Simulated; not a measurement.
C: single-point calculation

The run: single-point calculation of C (Fd-3m, 2 atoms in the cell). Method and program: DFT, PBE, PAW, plane waves, scalar-relativistic, no spin polarisation.

The structure derives from an entry of the Crystallography Open Database. It belongs to a series of runs on one base structure; here: Broyden, beta 0.9, history 16, no preconditioner. Figures and captions count atoms from 1; the log counts them from 0 in places.

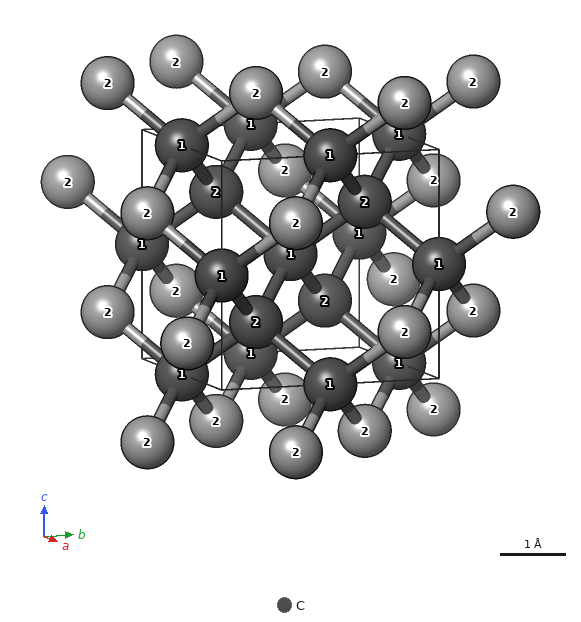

The input geometry (ball-and-stick view of the cell 4 times as large as that of the calculation, set on its symmetry axes, seen slightly off an axis; neighbours outside the cell are drawn fainter; atoms are numbered from 1 in the order of the input).

**The input**
```yaml
crystal:
  lattice:
    - [0.0, 1.78339, 1.78339]
    - [1.78339, 0.0, 1.78339]
    - [1.78339, 1.78339, 0.0]
  atoms:
    - { symbol: C, position: [0.5, 0.5, 0.5] }
    - { symbol: C, position: [0.75, 0.75, 0.75] }
hamiltonian:
  xc: pbe
  pseudopotentials: { kind: paw }
basis:
  ecutwfc: 420
kpoints:
  mp_grid: { grid: [14, 14, 14] }
scf:
  occupations: { method: fermi_dirac, width: 0.1 }
  lower_state_search: "off"
  algorithm: density_mixing
  max_iter: 60
  mixing: { algorithm: broyden, ndim: 16, beta: 0.9, preconditioner: none }
output:
  forces: true
  stress: true
```

Run as:
```bash
dft run input.yaml --threads 2 --pin off --max-ram 5120MiB --backend cpu --events-out ev --progress --plain --runs-dir out
```

**The program's output**
```
Engine: dft, x86_64-unknown-linux-gnu
Pseudopotentials: kind: paw
Pseudopotential: C, paw, valence charge 4, recommended cutoff 420 eV (normal), C.paw
Functional definition: PBE
  parameter kappa = 0.804
  parameter beta = 0.06672455060314922
  exchange = pbe_x(kappa = kappa, mu = beta*pi^2/3)
  correlation = pbe_c(beta = beta)
Crystal: 2 atoms, lattice volume = 11.344 Å³
Basis set: ecut = 420 eV, 229 PW (Γ), exchange–correlation on 36×36×36 points (8 copies of the dense FFT grid, shifted against one another)
Bands: 8, of which v1, the nominal top of the filled ones, is band 4 counted from 1 (3 counted from 0)
Symmetry: 48 space group operations
Space group: Fd-3m (ITA 227), of the structure as read, at distance tolerance 2.2e-5 Å
k-points: 104 of 2744
Non-local potential: C, projectors of the file, l = 0: 2, l = 1: 2, l = 2: 1
PAW form: soft (Blöchl's): semilocal exchange-correlation on the pseudo side does not see the compensation charge
PAW one-centre angular grid: C, 110 points (default); XC on 64 Gauss nodes
Initial density: superposition of atomic densities (neutral atoms: chi_scale 0, normalization atom), corrected by the library's trained network
Initial wavefunctions: pseudopotential atomic-orbital guess
Functional: x = pbe(κ = 0.804, μ = 0.2195149727645171), c = pbe(β = 0.06672455060314922)
SCF iter   1: F=—  HF=-501.615304 eV  |F-HF|=—  |Δ(HF+E_count)|=         —  Δρ=1.76e-3  dr2=9.07e-5  ethr=1.77e-3  ⟨swp⟩=4.6  Hψ=5355  notcnv=0
SCF iter   2: F=—  HF=-501.615462 eV  |F-HF|=—  |Δ(HF+E_count)|=   1.58e-4  Δρ=2.25e-4  dr2=9.20e-7  ethr=1.13e-6  ⟨swp⟩=2.0  Hψ=2080  notcnv=0  κ⁻¹=1.0e0(r=1)
SCF iter   3: F=-501.615465 eV  HF=-501.615465 eV  |F-HF|=6.35e-8  |Δ(HF+E_count)|=   3.64e-6  Δρ=2.73e-5  dr2=1.73e-8  ethr=1.25e-9  ⟨swp⟩=4.1  Hψ=2509  notcnv=0
SCF 1 converged in 3 iterations: F = -501.615465 eV  dr2 = 1.73e-8
  greatest PAW one-centre occupation: 0.644 electrons in one spin orbital (limit 2), on the C atom at site 1 (counted from 0), in its partial waves of l = 0
SCF converged after 3 iterations
Stability not checked: this state was not tested for a lower state beside it, because the mixer in use, unlike msr1, does not test its closes by its own steps (another_mixer; see scf.mixing.algorithm and scf.lower_state_search)
Free energy (F): -501.615465 eV
Harris-Foulkes:  -501.615465 eV  (|F-HF|=6.35e-8)
Internal energy: -501.615465 eV  (E = F + TS)
E sigma→0 (E₀):  -501.615465 eV
Fermi energy:    15.356076 eV
--- Per-component energies (eV) ---
  E_band       = 34.703054
  E_kinetic    = 184.533953
  E_local      = -122.402510  (includes V_loc(G=0)·N_el)
  E_nonlocal   = 53.315683
  E_hartree    = 26.769030
  E_xc         = -97.430969
  E_vxc        = -120.956536  (∫ρ·V_xc dr)
  E_paw        = -198.443209  (= ΣΔE_a)
  E_vpaw       = -13.325397  (= ΣTr[D̂ρ^β])
  E_aug_tail   = 0.000018  (compensation charges beyond the density's cutoff)
  E_ewald      = -347.957461
  E_smearing   = -0.000000  (= −TS)
  E_closure    = 0.000000  (closes the sum)
  Σ components = -501.615465   (vs F -501.615465, Δ=0.00e0)
--- Forces (eV/Å), atoms counted from 1 ---
  atom   1  C      0.00000000     0.00000000    -0.00000000
  atom   2  C      0.00000000    -0.00000000    -0.00000000
  max |Σ_I F_I| component: 1.11e-16 eV/Å
--- Stress (GPa, compression-positive) ---
        1.757630       0.000000      -0.000000
        0.000000       1.757630      -0.000000
       -0.000000      -0.000000       1.757630
  P = ⅓ Tr σ = 1.7576 GPa (17.576 kbar)
```

**Results in brief**

```csv
quantity,value
outcome,converged
space group (tolerance 0.01 Å),Fd-3m (227)
electrons treated,8
free energy,−501.6155 eV
Fermi energy,15.356 eV
pressure,1.76 GPa
largest force (length of the vector),under 0.001 eV/Å
hardware,"2 threads of Intel Xeon (Granite Rapids), 32 GiB of memory available, shared host"
peak memory,0.3 GiB
```

The run behind this (2 atoms in its input, 3 SCF iterations) needed 0.26 s (wall time) on 2 threads of Intel Xeon 6975P-C (Granite Rapids). The machine was shared with other jobs. The program was a development build.
